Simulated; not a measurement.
# NiO₂: projected density of states

NiO₂ in the trigonal space group R3̄m, with a = 2.804 Å and c = 20.923 Å. An r²SCAN+U calculation by the program (a plane-wave cutoff of 500 eV and 12 × 12 × 12 k-points); the density of states was taken on 16 × 16 × 16 k-points. An effective U acts on Ni d (3.1 eV). Zero is the top of the valence band.

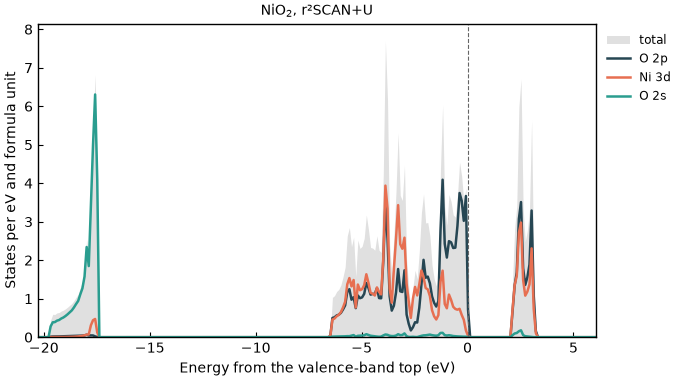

## Exercises

1. Where in the plot is the highest peak of filled states, and what makes it?
2. What are the lowest empty states made of?
3. Which shell makes up most of the top of the valence band?
4. Which shell gives the states between −19.7 and −17.5 eV, and how many electrons per formula unit do they hold?

## Answers

1. Near −3.9 eV; a mix of Ni 3d (52 %) and O 2p (44 %).
2. A mix of O 2p (54 %) and Ni 3d (44 %), counted over 1.5 eV from the edge.
3. Mainly O 2p (79 %) with Ni 3d (19 %), counted over the uppermost 1 eV.
4. Mainly O 2s (87 %); 4 electrons.

Whether NiO₂ takes this structure at room conditions isn't tested here.

The run (SCF, fields at the nuclei and DOS, r2SCAN+U, spin-polarised, NiO2, 3 atoms, k-mesh 12×12×12, cutoff 500 eV, dense mesh 16×16×16) took 1.8 min on 2 threads of Arm Neoverse V2, shared host.
